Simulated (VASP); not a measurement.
# Magnetic order in a calculation of Ba₂FeMoO₆

Ba₂FeMoO₆ in the cubic space group Fm3̄m. Collinear spins, PBE+U in VASP. Arrows show the moments; their direction in space is only a way to draw them. Other atoms are drawn small. Thin lines mark a cell that repeats in the calculation.

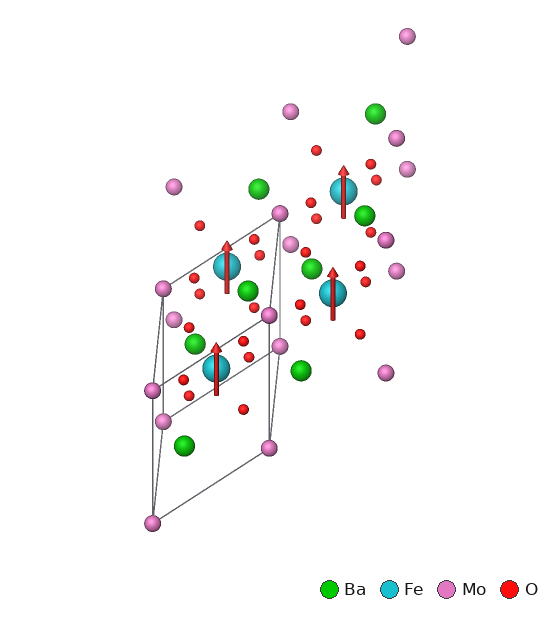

The Fe atoms carry 4.11 μB each, as VASP attributes them to the atoms. Weaker moments, up to 0.50 μB on Mo, have no arrow. The cell that ran holds one such atom, so the moments of all Fe atoms are parallel by construction. Whether this order is the lowest in energy takes runs of other orders to tell.

Measured cost: 91 s on 4 MPI ranks of Intel Xeon Platinum 8375C at 2.90GHz (Ice Lake), shared host (VASP, SCF, PBE+U, spin-polarised, Ba2FeMoO6, 10 atoms, k-mesh 8×8×8, cutoff 480 eV).
